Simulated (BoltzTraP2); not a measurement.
# TiO₂: S against the chemical potential

Anatase (TiO₂), tetragonal, space group I4₁/amd (No. 141), with a = 3.784 Å and c = 9.515 Å. Bands from the unnamed code with PBE, interpolated and summed by BoltzTraP2 with a constant relaxation time.

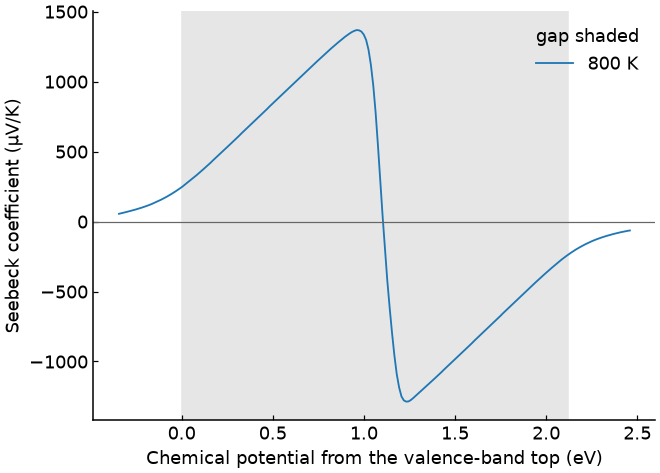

At 800 K S reaches 1368 µV/K on the hole side of the gap and −1287 µV/K on the electron side. It passes through zero at 1.10 eV, where the parts of holes and electrons cancel, close to the middle of the gap. The rule of Goldsmid and Sharp, E_g ≈ 2e|S|T at the largest |S|, gives 2.19 eV; the gap of these bands is 2.12 eV. PBE tends to make gaps too small, and the peaks with them.

Values given without a source come from calculations.

Wall times in the study that this comes from, which may hold more runs than are used here (PBE, TiO2, 6 atoms), all on 4 threads of Arm Neoverse V2, shared host:

| program | run | k-mesh | cutoff | dense mesh | wall time |
| --- | --- | --- | --- | --- | --- |
| unnamed code | SCF | 10×10×10 | 420 eV | – | 3.6 s |
| unnamed code | SCF, dense-mesh levels and bands, from a saved state | 10×10×10 | 420 eV | 16×16×16 | 9.9 s |
| BoltzTraP2 | BoltzTraP2 interpolation and integration | – | – | 16×16×16 | 5.7 s |
